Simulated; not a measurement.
## Pb: phonon calculation (part 1 of 2)

The run: phonon calculation of Pb (Fm-3m, 1 atom in the cell). Method and program: DFT, PBEsol, PAW with the program's default frozen-core files, scalar-relativistic; harmonic phonons by finite displacements, no spin polarisation.

The structure derives from an entry of the Crystallography Open Database. It belongs to a series of runs on one base structure; here: volume scaled by 1.015, PAW files. Figures and captions count atoms from 1; the log counts them from 0 in places.

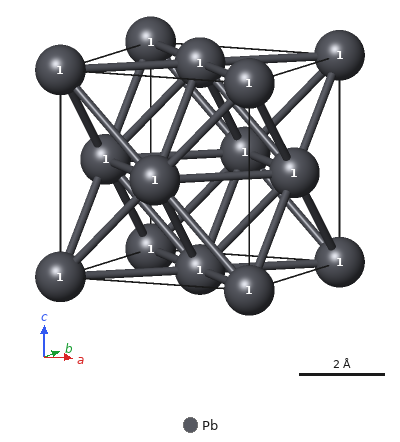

Fig. 1: The structure (ball-and-stick view of the cell 4 times as large as that of the calculation, set on its symmetry axes, seen at an oblique angle; atoms are numbered from 1 in the order of the input).

The input
```yaml
crystal:
  lattice:
    - [0.0, 2.47787290081, 2.47787290081]
    - [2.47787290081, 0.0, 2.47787290081]
    - [2.47787290081, 2.47787290081, 0.0]
  atoms:
    - { symbol: Pb, position: [0.0, 0.0, 0.0] }
kpoints:
  mp_grid: { grid: [16, 16, 16] }
scf:
  occupations: { method: fermi_dirac, width: 0.05 }
hamiltonian:
  xc: pbesol
  pseudopotentials: { kind: paw }
phonons:
  qmesh: [4, 4, 4]
  qpath:
    path:
      - [0.0, 0.0, 0.0]
      - [0.5, 0.0, 0.5]
      - [0.625, 0.25, 0.625]
      - [0.375, 0.375, 0.75]
      - [0.0, 0.0, 0.0]
      - [0.5, 0.5, 0.5]
      - [0.5, 0.25, 0.75]
      - [0.5, 0.0, 0.5]
    npoints: 6
  temperatures: { t_min: 0, t_max: 1000, t_step: 100 }
```

Run on 2 threads of AMD EPYC (Zen 5), 32 GiB of memory available, shared host.

Run as:
```bash
dft run input.yaml --threads 2 --pin off --max-ram 10240MiB --backend cpu --events-out ev --progress --plain --runs-dir out
```

Log
```
Engine: dft, x86_64-unknown-linux-gnu
Pseudopotentials: kind: paw
Pseudopotential: Pb, paw, valence charge 14, recommended cutoff 420 eV (normal), Pb.paw
Functional definition: PBEsol
  exchange = pbesol_x
  correlation = pbesol_c
Crystal: 4 atoms, lattice volume = 121.710 Å³
Basis set: ecut = 420 eV, 2385 PW (Γ), FFT grids on a1, a2, −a1+2a2+a3, exchange–correlation on 48×90×90 points (8 copies of the dense FFT grid, shifted against one another)
Bands: 37, of which v1, the nominal top of the filled ones, is band 28 counted from 1 (27 counted from 0)
Symmetry: 16 space group operations
k-points: 282 of 1024
Non-local potential: Pb, projectors of the file, l = 0: 2, l = 1: 2, l = 2: 2, l = 3: 2
PAW form: soft (Blöchl's): semilocal exchange-correlation on the pseudo side does not see the compensation charge
PAW frozen core: Pb, regenerated for the run's functional, and the local potential with it (the file was generated under x = pbe(κ = 0.804, μ = 0.2195149727645171), c = pbe(β = 0.06672455060314922))
PAW one-centre angular grid: Pb, 590 points (default); XC on 64 Gauss nodes
Initial density: handed on by an earlier stage of this run
Initial wavefunctions: those handed on with the density
Functional: x = pbesol(κ = 0.804, μ = 0.12345679012345678), c = pbesol(β = 0.046)
SCF iter   1: F=—  HF=-47019.790195 eV  |F-HF|=—  |Δ(HF+E_count)|=         —  Δρ=7.92e-9  dr2=3.51e-14  ethr=1.12e-12  ⟨swp⟩=4.8  Hψ=33199  notcnv=0
preconditioner: auto → Kerker (q_TF=auto, 2.397 Å⁻¹)  [metal: Δε(μ)=0.055 eV  Ē_g=17.165 eV  σ=0.050 eV  W_gap=0.26  n_scr=28 (ndim 8)  ℏωp=25.2 eV  f_vac=0.000  D(μ)=1.80/eV (n_scr^D=6)]
SCF iter   2: F=-47019.790195 eV  HF=-47019.790195 eV  |F-HF|=7.28e-12  |Δ(HF+E_count)|=    0.00e0  Δρ=3.29e-9  dr2=4.52e-15  ethr=1.00e-12  ⟨swp⟩=2.1  Hψ=19252  notcnv=0
SCF 1 converged in 2 iterations: F = -47019.790195 eV  dr2 = 4.52e-15
  greatest PAW one-centre occupation: 0.978 electrons in one spin orbital (limit 2), on the Pb atom at site 3 (counted from 0), in its partial waves of l = 2
Symmetry: 2 space group operations
k-points: 282 of 1024 (time reversal used)
iter 1 solved again at ethr=2.47e-9 eV; its pass at ethr=3.10e-3 eV (dr2=1.38e-6 eV) is discarded
SCF iter   1: F=—  HF=-47019.790186 eV  |F-HF|=—  |Δ(HF+E_count)|=         —  Δρ=2.50e-5  dr2=1.38e-6  ethr=2.47e-9  ⟨swp⟩=3.7  Hψ=57249  notcnv=0  defer=484
preconditioner: auto → Kerker (q_TF=auto, 2.397 Å⁻¹)  [metal: Δε(μ)=0.053 eV  Ē_g=17.165 eV  σ=0.050 eV  W_gap=0.25  n_scr=28 (ndim 8)  ℏωp=25.2 eV  f_vac=0.000  D(μ)=1.80/eV (n_scr^D=6)]
SCF iter   2: F=—  HF=-47019.790189 eV  |F-HF|=—  |Δ(HF+E_count)|=   3.41e-6  Δρ=1.61e-5  dr2=6.86e-7  ethr=2.47e-9  ⟨swp⟩=1.0  Hψ=9908  notcnv=0  defer=484
SCF iter   3: F=—  HF=-47019.790189 eV  |F-HF|=—  |Δ(HF+E_count)|=   1.37e-7  Δρ=2.63e-6  dr2=3.42e-8  ethr=1.22e-9  ⟨swp⟩=2.2  Hψ=11195  notcnv=0  defer=484
SCF iter   4: F=—  HF=-47019.790189 eV  |F-HF|=—  |Δ(HF+E_count)|=   6.88e-9  Δρ=8.20e-7  dr2=1.87e-9  ethr=6.10e-11  ⟨swp⟩=2.9  Hψ=16886  notcnv=0  defer=484
SCF iter   5: F=—  HF=-47019.790189 eV  |F-HF|=—  |Δ(HF+E_count)|=  4.15e-10  Δρ=2.22e-7  dr2=1.63e-10  ethr=3.35e-12  ⟨swp⟩=2.0  Hψ=11093  notcnv=0  defer=484
SCF iter   6: F=—  HF=-47019.790189 eV  |F-HF|=—  |Δ(HF+E_count)|=  2.18e-11  Δρ=7.80e-8  dr2=1.31e-11  ethr=1.00e-12  ⟨swp⟩=1.0  Hψ=9912  notcnv=0  defer=484
SCF iter   7: F=-47019.790189 eV  HF=-47019.790189 eV  |F-HF|=1.46e-11  |Δ(HF+E_count)|=  2.18e-11  Δρ=1.81e-8  dr2=8.49e-13  ethr=1.00e-12  ⟨swp⟩=5.9  Hψ=41019  notcnv=0
SCF 2 converged in 7 iterations: F = -47019.790189 eV  dr2 = 8.49e-13
Symmetry: 1 space group operations
k-points: 516 of 1024 (time reversal used)
iter 1 solved again at ethr=1.75e-9 eV; its pass at ethr=3.10e-3 eV (dr2=9.80e-7 eV) is discarded
SCF iter   1: F=—  HF=-47019.790188 eV  |F-HF|=—  |Δ(HF+E_count)|=         —  Δρ=2.28e-5  dr2=8.56e-7  ethr=1.75e-9  ⟨swp⟩=4.3  Hψ=111163  notcnv=0  defer=853
preconditioner: auto → Kerker (q_TF=auto, 2.397 Å⁻¹)  [metal: Δε(μ)=0.054 eV  Ē_g=17.165 eV  σ=0.050 eV  W_gap=0.26  n_scr=28 (ndim 8)  ℏωp=25.2 eV  f_vac=0.000  D(μ)=1.80/eV (n_scr^D=6)]
SCF iter   2: F=—  HF=-47019.790191 eV  |F-HF|=—  |Δ(HF+E_count)|=   3.45e-6  Δρ=1.42e-5  dr2=3.70e-7  ethr=1.53e-9  ⟨swp⟩=1.0  Hψ=18164  notcnv=0  defer=853
SCF iter   3: F=—  HF=-47019.790191 eV  |F-HF|=—  |Δ(HF+E_count)|=   7.49e-8  Δρ=2.56e-6  dr2=2.78e-8  ethr=6.60e-10  ⟨swp⟩=2.6  Hψ=32923  notcnv=0  defer=853
SCF iter   4: F=—  HF=-47019.790191 eV  |F-HF|=—  |Δ(HF+E_count)|=   5.57e-9  Δρ=7.47e-7  dr2=2.24e-9  ethr=4.97e-11  ⟨swp⟩=2.0  Hψ=20454  notcnv=0  defer=853
SCF iter   5: F=—  HF=-47019.790191 eV  |F-HF|=—  |Δ(HF+E_count)|=  5.60e-10  Δρ=2.34e-7  dr2=1.15e-10  ethr=4.00e-12  ⟨swp⟩=3.0  Hψ=33377  notcnv=0  defer=853
SCF iter   6: F=-47019.790191 eV  HF=-47019.790191 eV  |F-HF|=7.28e-12  |Δ(HF+E_count)|=    0.00e0  Δρ=4.89e-8  dr2=4.52e-12  ethr=1.00e-12  ⟨swp⟩=5.4  Hψ=84697  notcnv=0
SCF 3 converged in 6 iterations: F = -47019.790191 eV  dr2 = 4.52e-12
Basis set: ecut = 420 eV, 2401 PW (Γ), FFT grids on a1, a2, −2a1−2a2+a3, exchange–correlation on 48×72×96 points (8 copies of the dense FFT grid, shifted against one another)
Bands: 36, of which v1, the nominal top of the filled ones, is band 28 counted from 1 (27 counted from 0)
Symmetry: 32 space group operations
k-points: 203 of 1024
SCF iter   1: F=—  HF=-47019.790195 eV  |F-HF|=—  |Δ(HF+E_count)|=         —  Δρ=7.61e-9  dr2=2.58e-14  ethr=1.12e-12  ⟨swp⟩=5.5  Hψ=24558  notcnv=0
preconditioner: auto → Kerker (q_TF=auto, 2.397 Å⁻¹)  [metal: Δε(μ)=0.055 eV  Ē_g=16.727 eV  σ=0.050 eV  W_gap=0.26  n_scr=32 (ndim 8)  ℏωp=25.2 eV  f_vac=0.000  D(μ)=1.80/eV (n_scr^D=8)]
SCF iter   2: F=-47019.790195 eV  HF=-47019.790195 eV  |F-HF|=2.91e-11  |Δ(HF+E_count)|=  2.91e-11  Δρ=3.66e-9  dr2=6.05e-15  ethr=1.00e-12  ⟨swp⟩=2.3  Hψ=13637  notcnv=0
SCF 4 converged in 2 iterations: F = -47019.790195 eV  dr2 = 6.05e-15
Symmetry: 4 space group operations
k-points: 203 of 1024 (time reversal used)
iter 1 solved again at ethr=1.70e-9 eV; its pass at ethr=3.10e-3 eV (dr2=9.54e-7 eV) is discarded
SCF iter   1: F=—  HF=-47019.790183 eV  |F-HF|=—  |Δ(HF+E_count)|=         —  Δρ=2.63e-5  dr2=9.99e-7  ethr=1.70e-9  ⟨swp⟩=4.3  Hψ=43411  notcnv=0  defer=329
preconditioner: auto → Kerker (q_TF=auto, 2.397 Å⁻¹)  [metal: Δε(μ)=0.053 eV  Ē_g=16.727 eV  σ=0.050 eV  W_gap=0.25  n_scr=32 (ndim 8)  ℏωp=25.2 eV  f_vac=0.000  D(μ)=1.80/eV (n_scr^D=8)]
SCF iter   2: F=—  HF=-47019.790189 eV  |F-HF|=—  |Δ(HF+E_count)|=   6.93e-6  Δρ=1.68e-5  dr2=4.63e-7  ethr=1.70e-9  ⟨swp⟩=1.0  Hψ=6938  notcnv=0  defer=329
SCF iter   3: F=—  HF=-47019.790189 eV  |F-HF|=—  |Δ(HF+E_count)|=   9.34e-8  Δρ=2.74e-6  dr2=2.98e-8  ethr=8.26e-10  ⟨swp⟩=2.7  Hψ=12585  notcnv=0  defer=329
SCF iter   4: F=—  HF=-47019.790189 eV  |F-HF|=—  |Δ(HF+E_count)|=   7.06e-9  Δρ=7.07e-7  dr2=1.65e-9  ethr=5.33e-11  ⟨swp⟩=2.0  Hψ=8146  notcnv=0  defer=329
SCF iter   5: F=—  HF=-47019.790189 eV  |F-HF|=—  |Δ(HF+E_count)|=  5.09e-10  Δρ=2.00e-7  dr2=6.70e-11  ethr=2.95e-12  ⟨swp⟩=2.9  Hψ=12835  notcnv=0  defer=329
SCF iter   6: F=-47019.790189 eV  HF=-47019.790189 eV  |F-HF|=7.28e-12  |Δ(HF+E_count)|=    0.00e0  Δρ=4.44e-8  dr2=2.89e-12  ethr=1.00e-12  ⟨swp⟩=6.0  Hψ=31597  notcnv=0
SCF 5 converged in 6 iterations: F = -47019.790189 eV  dr2 = 2.89e-12
k-points: 298 of 1024 (time reversal used)
iter 1 solved again at ethr=2.60e-9 eV; its pass at ethr=3.10e-3 eV (dr2=1.46e-6 eV) is discarded
SCF iter   1: F=—  HF=-47019.790184 eV  |F-HF|=—  |Δ(HF+E_count)|=         —  Δρ=2.38e-5  dr2=1.26e-6  ethr=2.60e-9  ⟨swp⟩=3.8  Hψ=62239  notcnv=0  defer=504
SCF iter   2: F=—  HF=-47019.790191 eV  |F-HF|=—  |Δ(HF+E_count)|=   6.91e-6  Δρ=1.48e-5  dr2=5.72e-7  ethr=2.25e-9  ⟨swp⟩=1.0  Hψ=10197  notcnv=0  defer=504
SCF iter   3: F=—  HF=-47019.790191 eV  |F-HF|=—  |Δ(HF+E_count)|=   9.93e-8  Δρ=2.27e-6  dr2=2.77e-8  ethr=1.02e-9  ⟨swp⟩=2.6  Hψ=16408  notcnv=0  defer=504
SCF iter   4: F=—  HF=-47019.790191 eV  |F-HF|=—  |Δ(HF+E_count)|=   3.68e-9  Δρ=6.75e-7  dr2=1.57e-9  ethr=4.94e-11  ⟨swp⟩=2.1  Hψ=12379  notcnv=0  defer=504
SCF iter   5: F=—  HF=-47019.790191 eV  |F-HF|=—  |Δ(HF+E_count)|=  2.91e-10  Δρ=2.14e-7  dr2=1.28e-10  ethr=2.80e-12  ⟨swp⟩=2.3  Hψ=13950  notcnv=0  defer=504
SCF iter   6: F=—  HF=-47019.790191 eV  |F-HF|=—  |Δ(HF+E_count)|=  2.18e-11  Δρ=6.64e-8  dr2=1.01e-11  ethr=1.00e-12  ⟨swp⟩=1.0  Hψ=10199  notcnv=0  defer=504
SCF iter   7: F=-47019.790191 eV  HF=-47019.790191 eV  |F-HF|=0.00e0  |Δ(HF+E_count)|=  7.28e-12  Δρ=1.56e-8  dr2=4.71e-13  ethr=1.00e-12  ⟨swp⟩=5.9  Hψ=44842  notcnv=0
SCF 6 converged in 7 iterations: F = -47019.790191 eV  dr2 = 4.71e-13
Basis set: ecut = 420 eV, 2381 PW (Γ), FFT grids on a1, a2, −2a1+2a2+a3, exchange–correlation on 48×48×144 points (8 copies of the dense FFT grid, shifted against one another)
Bands: 40, of which v1, the nominal top of the filled ones, is band 28 counted from 1 (27 counted from 0)
Symmetry: 64 space group operations
k-points: 115 of 1024
SCF iter   1: F=—  HF=-47019.790195 eV  |F-HF|=—  |Δ(HF+E_count)|=         —  Δρ=9.40e-9  dr2=7.85e-14  ethr=1.12e-12  ⟨swp⟩=3.1  Hψ=12434  notcnv=0
preconditioner: auto → Kerker (q_TF=auto, 2.397 Å⁻¹)  [metal: Δε(μ)=0.055 eV  Ē_g=18.364 eV  σ=0.050 eV  W_gap=0.26  n_scr=26 (ndim 8)  ℏωp=25.2 eV  f_vac=0.000  D(μ)=1.80/eV (n_scr^D=4)]
SCF iter   2: F=-47019.790195 eV  HF=-47019.790195 eV  |F-HF|=0.00e0  |Δ(HF+E_count)|=  3.64e-11  Δρ=3.14e-9  dr2=8.14e-15  ethr=1.00e-12  ⟨swp⟩=2.6  Hψ=8475  notcnv=0
SCF 7 converged in 2 iterations: F = -47019.790195 eV  dr2 = 8.14e-15
iter 1 solved again at ethr=2.94e-9 eV; its pass at ethr=3.10e-3 eV (dr2=1.65e-6 eV) is discarded
SCF iter   1: F=—  HF=-47019.790184 eV  |F-HF|=—  |Δ(HF+E_count)|=         —  Δρ=2.33e-5  dr2=1.31e-6  ethr=2.94e-9  ⟨swp⟩=3.2  Hψ=51162  notcnv=0  defer=717
preconditioner: auto → Kerker (q_TF=auto, 2.397 Å⁻¹)  [metal: Δε(μ)=0.052 eV  Ē_g=18.364 eV  σ=0.050 eV  W_gap=0.25  n_scr=26 (ndim 8)  ℏωp=25.2 eV  f_vac=0.000  D(μ)=1.80/eV (n_scr^D=4)]
SCF iter   2: F=—  HF=-47019.790191 eV  |F-HF|=—  |Δ(HF+E_count)|=   6.92e-6  Δρ=1.47e-5  dr2=6.21e-7  ethr=2.35e-9  ⟨swp⟩=1.0  Hψ=9971  notcnv=0  defer=717
SCF iter   3: F=—  HF=-47019.790191 eV  |F-HF|=—  |Δ(HF+E_count)|=   8.95e-8  Δρ=2.34e-6  dr2=2.85e-8  ethr=1.11e-9  ⟨swp⟩=2.1  Hψ=17712  notcnv=0  defer=717
SCF iter   4: F=—  HF=-47019.790191 eV  |F-HF|=—  |Δ(HF+E_count)|=   3.86e-9  Δρ=5.35e-7  dr2=9.76e-10  ethr=5.09e-11  ⟨swp⟩=1.7  Hψ=10757  notcnv=0  defer=717
SCF iter   5: F=—  HF=-47019.790191 eV  |F-HF|=—  |Δ(HF+E_count)|=  1.24e-10  Δρ=1.85e-7  dr2=8.06e-11  ethr=1.74e-12  ⟨swp⟩=2.0  Hψ=11157  notcnv=0  defer=717
SCF iter   6: F=-47019.790191 eV  HF=-47019.790191 eV  |F-HF|=0.00e0  |Δ(HF+E_count)|=  2.18e-11  Δρ=4.78e-8  dr2=4.73e-12  ethr=1.00e-12  ⟨swp⟩=5.1  Hψ=47625  notcnv=0
SCF 8 converged in 6 iterations: F = -47019.790191 eV  dr2 = 4.73e-12
Basis set: ecut = 420 eV, 2367 PW (Γ), FFT grids on a1, a2, −a1−a2+a3, exchange–correlation on 48×48×160 points (8 copies of the dense FFT grid, shifted against one another)
Symmetry: 48 space group operations
k-points: 111 of 1024
SCF iter   1: F=—  HF=-47019.790195 eV  |F-HF|=—  |Δ(HF+E_count)|=         —  Δρ=1.83e-7  dr2=5.33e-11  ethr=1.12e-12  ⟨swp⟩=4.9  Hψ=13088  notcnv=0
preconditioner: auto → Kerker (q_TF=auto, 2.397 Å⁻¹)  [metal: Δε(μ)=0.055 eV  Ē_g=17.182 eV  σ=0.050 eV  W_gap=0.26  n_scr=32 (ndim 8)  ℏωp=25.2 eV  f_vac=0.000  D(μ)=1.80/eV (n_scr^D=4)]
SCF iter   2: F=-47019.790195 eV  HF=-47019.790195 eV  |F-HF|=7.28e-12  |Δ(HF+E_count)|=  2.91e-11  Δρ=7.53e-8  dr2=1.08e-11  ethr=1.00e-12  ⟨swp⟩=4.0  Hψ=11631  notcnv=0
SCF 9 converged in 2 iterations: F = -47019.790195 eV  dr2 = 1.08e-11
iter 1 solved again at ethr=3.84e-9 eV; its pass at ethr=3.10e-3 eV (dr2=2.15e-6 eV) is discarded
```

Time and hardware: the PBEsol phonon run behind this took 1.9 min of wall time on 2 threads of AMD EPYC 9R45 (Zen 5). The machine was shared, so the time is rough. The program was a development build.
